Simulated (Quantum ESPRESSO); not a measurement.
# Phonon branches of SiC

Moissanite 3C (SiC) in the cubic space group F4̄3m, with a = 4.326 Å. The plot shows phonons computed with LDA in Quantum ESPRESSO by linear response on a 4 × 4 × 4 mesh of wavevectors (a plane-wave cutoff of 1116 eV and 12 × 12 × 12 k-points), at the computed lattice constants. Acoustic and optical branches have colours of their own. The density of states beside it is slightly smoothed.

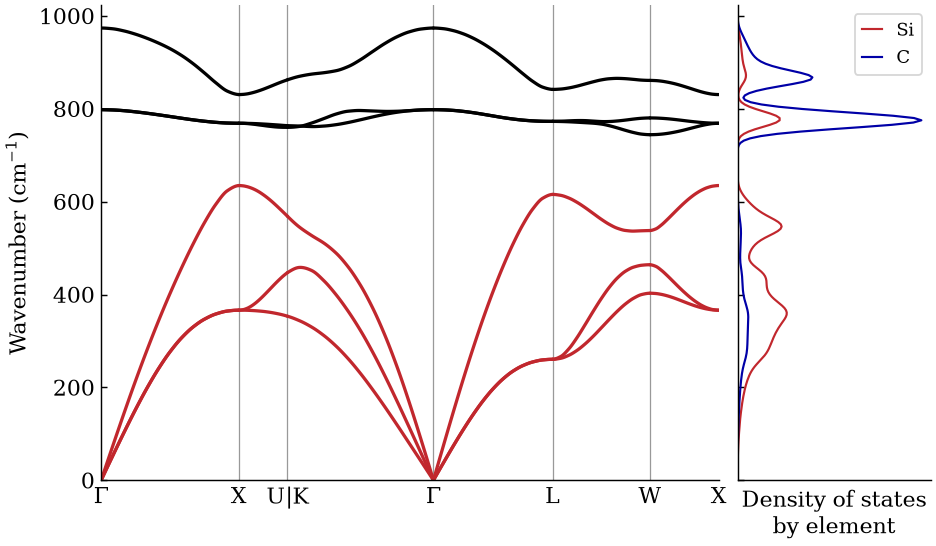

With two atoms in the primitive cell there are six branches, three of them acoustic. The top of the dispersion is 974 cm⁻¹, reached at Γ. Between 635 and 744 cm⁻¹ there are no modes; this gap parts the acoustic from the optical branches. Si has most of the kinetic energy under the gap (about 85 %), C over it (about 85 %).

Wall times in the study that this comes from, which may hold more runs than are used here (LDA, SiC, 2 atoms, k-mesh 12×12×12, cutoff 82 Ry), on shared hosts:

| program | run | q-mesh | hardware | wall time |
| --- | --- | --- | --- | --- |
| Quantum ESPRESSO's pw.x | SCF | – | 4 MPI ranks of AMD EPYC 7R43 (Zen 3) | 7.8 s |
| Quantum ESPRESSO's ph.x | phonons by linear response | 4×4×4 | 4 MPI ranks of AMD EPYC 7R43 (Zen 3) | 30 min |
| Quantum ESPRESSO's matdyn.x | phonon dispersion | 4×4×4 | 1 thread of AMD EPYC 7R43 (Zen 3) | 0.75 s |

Each time is that of one step. Some steps read the files of earlier runs, which need not all be listed here.

[This study's Quantum ESPRESSO runs used version 7.5.]
